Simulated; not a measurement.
# SiC (F-43m): Si_C, q = +2, part 2 of 2

Aim: the structure, spin and electronic states of Si_C in SiC (F-43m) with charge +2. The model is a cell of 54 host atoms with 1 C taken out and 1 Si put in.

Plane-wave PAW DFT, r2SCAN; relaxation and single points of a defect supercell at fixed charge in a uniform background.

So far: Starting point; Relaxation, r2SCAN.

### Step 3. Single point on the relaxed structure

Level of this step: plane-wave PAW DFT, r2SCAN; single point of a charged defect supercell on the structure relaxed with r2SCAN.

This run also reports how far each state near the gap is spread.

Input file qp2.point/input.yaml:

```yaml
crystal:
  checkpoint: "../qp2.relax.run"
  host: checkpoint
total_charge: 2
basis:
  ecutwfc: 500
  xc_grid: 2
hamiltonian:
  xc: r2scan
kpoints:
  mp_grid: { grid: [2, 2, 2], shift: [0.5, 0.5, 0.5] }
scf:
  occupations: { method: fixed }
  max_iter: 100
output:
  forces: true
  eigenvalues: true
  charged_corrections:
    epsilon: 7.01
    static_epsilon: 10.34
    defect_position: [0.416667, 0.416667, 0.416667]
  eigenstates: { localisation: true }
  populations: true
checkpoint:
  read: "../qp2.relax.run"
  write: "../qp2.point.run"
  compress: false
  write_wavefunctions: false
  write_every: 100000
```

Started as:

```console
> dft run input.yaml --threads 4 --pin off --max-ram 7536MiB --backend cpu --events-out ev --progress --plain --runs-dir out
```

Numbers of over 12 decimals in the logs are rounded to 6 here.

The log of the run:

```text
[...]
crystal.checkpoint: the structure is that of <dir>, a `relax` run, at its step 11: its result, under r2scan at a charge of 2 e; 54 atoms read, 0 with a starting moment; crystal.structure_sha256 for this input is
[...]
Crystal: 54 atoms, lattice volume = 558.130 Å³
Basis set: ecut = 500 eV, 14163 PW (Γ), exchange–correlation on 144×144×144 points (8 copies of the dense FFT grid, shifted against one another)
Bands: 161, of which v1, the nominal top of the filled ones, is band 107 counted from 1 (106 counted from 0)
Symmetry: 1 space group operations
[...]
k-points: 4 of 8 (time reversal used)
[...]
Stability of the state it starts from, as read at its close in the unpolarized treatment: not read negative (Ritz values of 1 − χ₀K, real part plus size of imaginary part, from 1.1 to 1.5, by its mixing steps under no symmetry)
[...]
SCF iter   1: F=—  HF=-24468.481829 eV  |F-HF|=—  |Δ(HF+E_count)|=         —  Δρ=7.54e-7  dr2=3.33e-9  dr2_τ=4.24e-10  ethr=4.92e-12  ⟨swp⟩=3.0  Hψ=1509  notcnv=0
[...]
SCF iter   2: F=-24468.481829 eV  HF=-24468.481829 eV  |F-HF|=4.40e-10  |Δ(HF+E_count)|=  9.60e-10  Δρ=5.15e-7  dr2=1.38e-9  dr2_τ=4.40e-11  ethr=1.56e-12  ⟨swp⟩=2.2  Hψ=1089  notcnv=0
SCF 1 converged in 2 iterations: F = -24468.481829 eV  dr2 = 1.38e-9
[...]
SCF converged after 2 iterations
Free energy (F): -24468.481829 eV
[...]
Internal energy: -24468.481829 eV  (E = F + TS)
E sigma→0 (E₀):  -24468.481829 eV
Fermi energy:    9.989575 eV
[...]
--- Forces (eV/Å), atoms counted from 1 ---
  atom   1  Si     0.00196750    -0.00187603     0.00487096
  atom   2  C      0.00079202     0.00140824    -0.00134857
  [... 9 atoms left out ...]
  atom  12  C      0.00523459     0.00167606    -0.00275212
  [... 11 atoms left out ...]
  atom  24  C      0.00455939     0.00437482     0.00000741
  [... 2 atoms left out ...]
  atom  27  Si     0.00706882     0.00706046    -0.01057987
  atom  28  Si     0.00549636     0.00119733    -0.00886665
  atom  29  Si    -0.01228876    -0.00337263    -0.00935905
  [... 2 atoms left out ...]
  atom  32  C      0.00338348     0.00148865    -0.00606216
  atom  33  Si    -0.00625847     0.00741886     0.01972800
  [... 6 atoms left out ...]
  atom  40  C      0.00546354    -0.00339507    -0.00902554
  [... 3 atoms left out ...]
  atom  44  C     -0.00334592     0.00435592    -0.00241080
  atom  45  Si     0.00325583    -0.00298093     0.01565889
  [... 9 atoms left out ...]
  max |Σ_I F_I| component: 4.26e-3 eV/Å
--- Charged-cell corrections in eV (Makov–Payne, q = +2.000 e, ε = 7.010 of the electrons, 10.340 with the ions) ---
[...]
E_corr1          = +1.441202  (monopole, q²α_M/2εL)
  F Makov-Payne    = n/a  (the rows are of the electrons' constant alone; dft place-levels tells what screens the charge)
[...]
--- Band table (eV) ---
[...]
[... further k-points left out ...]
--- Löwdin populations: 54 sites ---
  site symbol       q [e]
     0     Si      2.8668
     1      C      5.0033
  [... 9 atoms left out ...]
    11      C      4.9500
  [... 11 atoms left out ...]
    23      C      4.9495
  [... 2 atoms left out ...]
    26     Si      3.1121
    27     Si      3.9208
    28     Si      3.0434
  [... 2 atoms left out ...]
    31      C      4.9502
    32     Si      3.0695
  [... 6 atoms left out ...]
    39      C      4.9719
  [... 3 atoms left out ...]
    43      C      4.9504
    44     Si      3.0700
  [... 9 atoms left out ...]
  spilling = 0.010364 (of n_electrons = 214.000000)
```

Wall time 22 s (4 threads of Arm Neoverse V1, shared host); peak memory 2.3 GiB.

States next to the filling edge at the first k-point, on the run's own zero (eigenstates.tsv). The participation number counts the atoms that a state is spread over, of 54; bands count from 0.

| spin | band | energy (eV) | occupation | participation | largest share on | share |
| --- | --- | --- | --- | --- | --- | --- |
| both | 101 | 8.735 | 2.00 | 35.4 | C42 | 0.06 |
| both | 102 | 8.739 | 2.00 | 35.3 | C50 | 0.06 |
| both | 103 | 9.183 | 2.00 | 30.3 | C6 | 0.06 |
| both | 104 | 9.191 | 2.00 | 30.0 | C52 | 0.06 |
| both | 105 | 9.427 | 2.00 | 10.9 | Si28 | 0.22 |
| both | 106 | 9.990 | 2.00 | 12.0 | Si28 | 0.20 |
| both | 107 | 10.059 | 0.00 | 11.6 | Si28 | 0.21 |
| both | 108 | 12.187 | 0.00 | 45.5 | Si27 | 0.05 |
| both | 109 | 12.276 | 0.00 | 46.6 | Si19 | 0.04 |
| both | 110 | 12.296 | 0.00 | 46.5 | Si3 | 0.05 |
| both | 111 | 13.042 | 0.00 | 44.3 | Si28 | 0.04 |

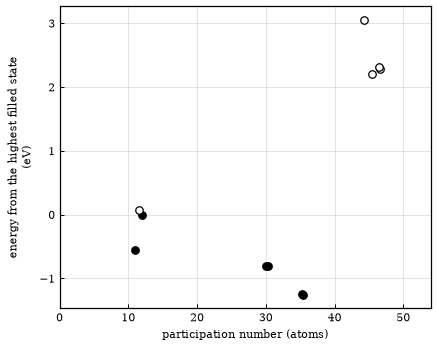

States next to the filling edge at the first k-point: energy against spread. Filled marks are occupied, open marks empty.

Valence electrons by atom (Löwdin), nearest atoms first, with the excess over far atoms of the same element, which can also hold differences between inequivalent host sites (the log counts sites from 0):

| atom | distance from the centre (Å) | electrons | excess |
| --- | --- | --- | --- |
| Si28 | 0.04 | 3.921 | 1.053 |
| Si27 | 2.16 | 3.112 | 0.245 |
| Si45 | 2.18 | 3.070 | 0.202 |
| Si33 | 2.18 | 3.070 | 0.202 |
| Si29 | 2.19 | 3.043 | 0.176 |
| C24 | 3.10 | 4.950 | -0.052 |
| C44 | 3.10 | 4.950 | -0.051 |
| C12 | 3.11 | 4.950 | -0.052 |

From the caveats of place-levels on the r2SCAN run of this state at a 2×2×2 shifted mesh, each cut to its opening words:

- charge +2: it parts from the run at its places by a charge that spreads by about 1.8 Å along one vector (1.3 Å or more is wide), by its potential at epsilon 7.01, taken [...]
- charge +2: its alignment with the host at atomic sites is doubtful: the mean over the far sites moves by -0.0938 eV from their farther parts to their nearer, more than [...]
- charge +2: filled levels lie above empty ones at the fixed electron count

### Step 4. Results

| Item | Value |
| --- | --- |
| charge | +2 |
| total moment | none, the run has no spin polarisation |
| energy over the lowest state of this charge, uncorrected | 0.05 eV |
| energy gained in the first finished relaxation of this state as set up | 8.25 eV, from the randomly displaced start |
| largest displacement from the ideal sites | 0.30 Å |
| neighbours of Si28 | Si 2.13, Si 2.18, Si 2.18, Si 2.22, C 3.09, C 3.09, C 3.10, C 3.12, C 3.12, C 3.12, C 3.12, C 3.12, C 3.12, C 3.15 Å |
| move of Si28 off its site | 0.04 Å |
| states at the filling edge | highest filled above lowest empty |

In words: At charge +2 the cell relaxes by 8.25 eV from its start (a figure that depends in part on that start) in its first finished relaxation; after the last one (r2SCAN) atoms stand up to 0.30 Å from the ideal sites. place-levels (r2SCAN) holds charge +2 at 2 μB (lowest) and 0 μB (0.02 eV over the lowest), and puts (+2/+1) at -0.08 eV (with band filling) above the valence top, with a gap of 1.71 eV. Another run of this charge, with another spin or start, lies 0.05 eV lower under r2SCAN at a 2×2×2 shifted mesh, a margin that sampling or further relaxation can turn. The energy fell by 8.255 eV from the randomly displaced start; against the sites as typed, Si29 ends farthest off, by 0.30 Å, once the mean shift is taken out. Under r2SCAN at a 2×2×2 shifted mesh, the highest filled level lies above the lowest empty one, over k-points or spin channels, which fixed occupations don't describe. What this leaves open: r2SCAN makes the gap too small and tends to spread out bound carriers.

[Logs are printed without paths, hosts, clocks, repeated set-up lines and the standing remarks that a program may print on its own settings, such as how far it seeks lower states.]

[Hosts, paths, dates, database ids (printed as entryN), source tags and the programs' standing remarks are cut or masked in the printed files.]

[A defect's name tells the site on which it was built; relaxed atoms can leave that site.]

[For some hosts the program warned that the k-mesh of the response run may be too coarse for force constants and the static dielectric constant; such warnings are not shown here.]
